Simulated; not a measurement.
# Formation energy of O_i in ZnP₂O₆

An O interstitial, placed in a void with 4 neighbours (O_i) in ZnP₂O₆ (C2/c), in a supercell of 72 atoms. The energies are PBEsol results of an electronic-structure code. Formation energies are given with chemical potentials of the pure elements. For O this is the O-rich limit, where the defect costs the least; other conditions shift all charge states alike. The solid line is the lowest formation energy, dotted lines continue each charge state, and the slope is the charge.

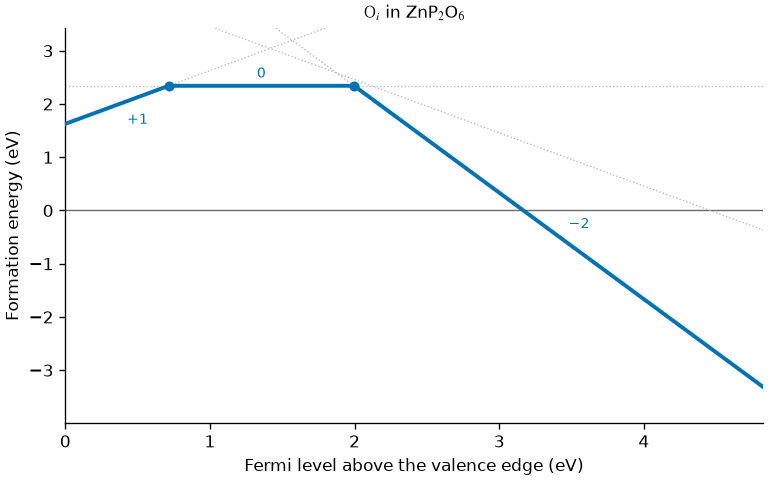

## Exercises

1. Which charge state is the lowest with the Fermi level 3.9 eV above the valence edge, and what does the defect cost there?
2. Where is the level ε(0/−2)?
3. Does it act as a donor or an acceptor when the Fermi level is in the middle of the gap?

## Answers

1. −2, at −1.47 eV.
2. 2.00 eV above the valence edge, which is 2.83 eV below the conduction edge.
3. As an acceptor: it is negatively charged.

Where a line runs below zero the crystal would take up the defect until the Fermi level has moved. Charge states from +1 to −2 were run. Only this site was run; in some charge states another one may be lower. The corrections for finite cell size reach 0.47 eV. PBEsol gives a gap of 4.82 eV, probably less than the measured one, and it can misplace deep levels by an eV or more. The host's structure is taken as given; whether ZnP₂O₆ has it at room conditions isn't tested.

Values given without a source come from calculations.

Wall times in the study that this comes from, which may hold more runs than are used here, all on 4 threads of Arm Neoverse V1, shared host:

| run | level | formula | atoms | charge | k-mesh | cutoff | runs | wall time |
| --- | --- | --- | --- | --- | --- | --- | --- | --- |
| relaxation of atoms | PBEsol | Zn8P16O49 | 73 | -2 to 0 | 1×1×1 | 420 eV | 2 | 5.3 to 12 min each |
| relaxation of atoms | PBEsol, spin-polarised | Zn8P16O49 | 73 | -2 to +1 | 1×1×1 | 420 eV | 4 | 3.4 to 14 min each |
| relaxation of atoms | PBEsol | ZnP2O6 | 36 | 0 | 1×1×2 | 420 eV | 1 | 9.8 s |
| SCF and bands | PBEsol | ZnP2O6 | 18 | 0 | 5×5×6 | 420 eV | 2 | 66 to 69 s each |
| SCF, from a saved state | PBEsol | Zn8P16O49 | 73 | -2 to 0 | 2×2×2 | 420 eV | 6 | 1.7 to 5.8 min each |
| SCF and fields at the nuclei, from a saved state | PBEsol, spin-polarised | Zn8P16O49 | 73 | -2 to +1 | 2×2×2 | 420 eV | 4 | 3 to 3.6 min each |
| SCF | PBEsol | ZnP2O6 | 36 | 0 | 2×2×4 | 420 eV | 1 | 24 s |
| place-levels (post-processing) | PBEsol | Zn8P16O49 | 73 | 0 | – | – | 1 | 0.76 s |

Each time is that of one step. Some steps read the files of earlier runs, which need not all be listed here.
